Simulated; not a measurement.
# TiO₂: band edges and thermopower

TiO₂, monoclinic, space group P2₁/c (No. 14), a = 4.780 Å, b = 4.861 Å, c = 5.003 Å and β = 100.1°. The bands were computed in the unnamed code with r²SCAN on 6 × 6 × 6 k-points. The Boltzmann equation is solved for rigid bands with a constant relaxation time τ. The cell was relaxed with PBEsol.

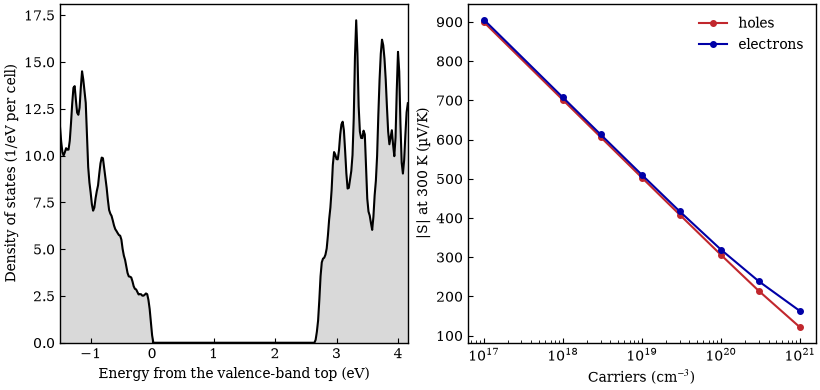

The computed gap is 2.66 eV; gaps from r²SCAN are as a rule too small. Within 0.3 eV of the edges of the gap the cell has 0.72 states below and 1.5 above, both spins counted. At 10²⁰ cm⁻³ |S| is 306 µV/K for holes and 319 µV/K for electrons. The count doesn't decide it here: so few carriers feel only the states close to the edge. TiO₂ normally takes another structure (P4₂/mnm).

Measured cost of this study's runs, whether or not they are used above (unnamed code, r2SCAN, TiO2, 12 atoms, k-mesh 6×6×6, cutoff 600 eV), all on 4 threads of Intel Xeon 6975P-C (Granite Rapids), shared host:

| run | dense mesh | wall time |
| --- | --- | --- |
| SCF | – | 17 s |
| SCF, dense-mesh levels and bands, from a saved state | 6×6×6 | 20 s |
| SCF and states at listed k-points, from a saved state | – | 17 s |

Each time is that of one step. Some steps read the files of earlier runs, which need not all be listed here.
